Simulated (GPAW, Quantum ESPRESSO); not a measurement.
# LiCl: near-edge structure at the Cl K edge

LiCl (space group Fm3̄m, No. 225), with a = 5.130 Å. The nearest neighbours of the Cl atom in question are six Li at 2.56 Å. The Cl K edge was computed with LDA in GPAW, from dipole transitions into the empty bands. One of the 16 atoms of the repeated cell carries a full core hole. The lines are broadened by a Gaussian of 0.9 eV full width that widens to 3.5 eV at 25 eV.

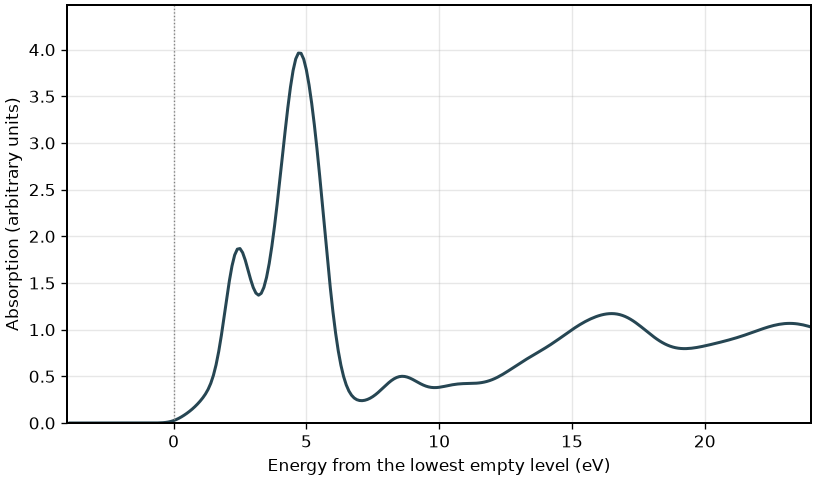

**Where does the second highest maximum lie, and how high is it beside the highest?** At 2.5 eV, with 47 % of the height.

**At what energy does the absorption peak in the range shown?** 4.7 eV above the lowest empty level.

**At what energy does the curve first reach half of its greatest height?** At about 3.7 eV.

**Which states does this edge probe?** The dipole rule lets the 1s electron go into empty p states of the Cl atom alone.

Only 7.3 Å part a hole from its images, so a larger cell could change the shape somewhat.

Wall times of the underlying runs (LDA, LiCl), all on 4 MPI ranks of Arm Neoverse V2, shared host:

| program | run | atoms | k-mesh | cutoff | spectrum's k-mesh | empty bands | core hole | wall time |
| --- | --- | --- | --- | --- | --- | --- | --- | --- |
| Quantum ESPRESSO's pw.x | SCF | 2 | 9×9×9 | 51 Ry | – | – | – | 3.4 s |
| GPAW | core-level spectrum | 16 | 3×3×3 | 500 eV | 4×4×4 | 163 | FCH | – |

[This study's Quantum ESPRESSO runs used version 7.5.]
